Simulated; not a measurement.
# Mode Grüneisen parameters of InAs

InAs (space group F4̄3m, No. 216); a = 6.087 Å. Phonons computed with PBEsol from force constants that density-functional perturbation theory gave on 4 × 4 × 4 wavevectors (a plane-wave cutoff of 420 eV and 12 × 12 × 12 k-points).

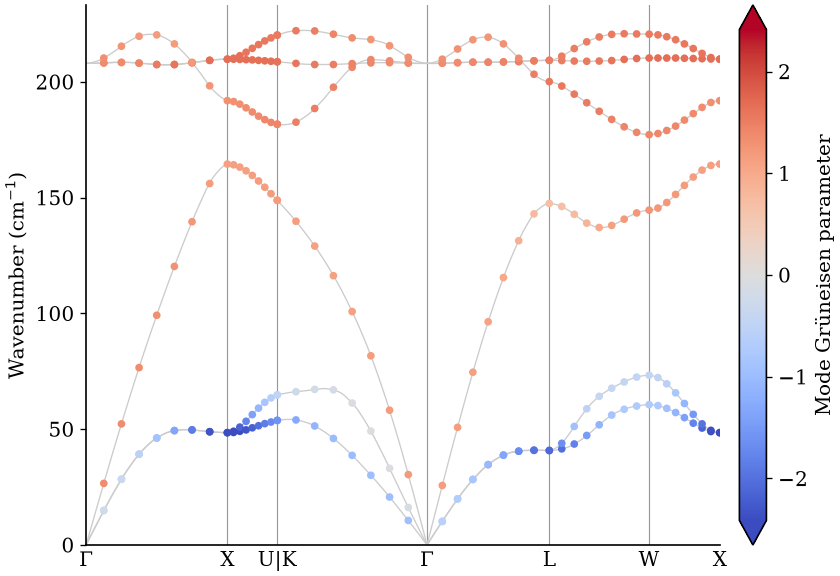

The Grüneisen parameter of a mode, −d ln ω / d ln V, tells how its frequency responds to a change of volume; here it comes from phonons at 98.5 and 101.5 % of the volume. Apart from Γ itself it runs on this path from −2.52 (at X, 48.5 cm⁻¹) to 1.67 (at W, 210 cm⁻¹). 33 % of the points are negative: these modes stiffen as the crystal expands, and where they dominate, at low temperature, they can make it contract on heating.

Cost of the run (DFPT phonons, PBEsol, InAs, 2 atoms, k-mesh 12×12×12, cutoff 420 eV, q-mesh 4×4×4): 3.5 min of wall time on 8 threads of Arm Neoverse V1, shared host.
